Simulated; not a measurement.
# HgS: infrared lines

HgS, trigonal, space group P3₂21 (No. 154), a = 4.038 Å and c = 9.282 Å. Zone-centre modes computed with LDA by linear response (a plane-wave cutoff of 420 eV and 9 × 9 × 4 k-points), at the computed lattice constants. Each line is drawn with a width of 12 cm⁻¹, chosen for the plot; the lines are those of transverse modes, and the longitudinal ones of polar modes lie higher.

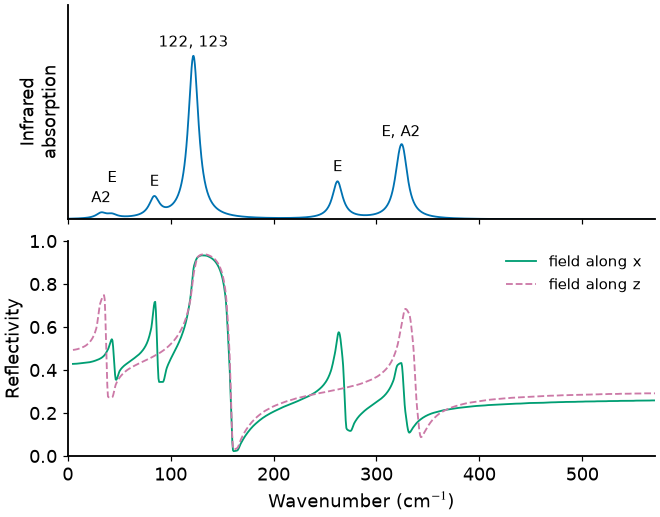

Of the 18 modes at the zone centre three are acoustic. The other 15 lie at ten frequencies. In the infrared spectrum the mode at 121.6 cm⁻¹ is the strongest. With the field along x more than 80 % of the light is reflected from about 120 to 150 cm⁻¹: the reststrahlen band. The reflectivity treats each mode as an oscillator whose damping is assumed to be 2 % of its frequency.

```
frequency (cm⁻¹)  modes  infrared (strongest = 100)
            32.5      1                         5.2
            40.2      1                           0
            42.9      2                         3.4
            84.0      2                          19
           121.6      2                         100
           122.8      1                          63
           234.5      1                           0
           262.1      2                          37
           322.0      2                          31
           325.7      1                          49
```

Measured cost: 6.1 min on 4 threads of Arm Neoverse V1, shared host (DFPT phonons, LDA, HgS, 6 atoms, k-mesh 9×9×4, cutoff 420 eV).
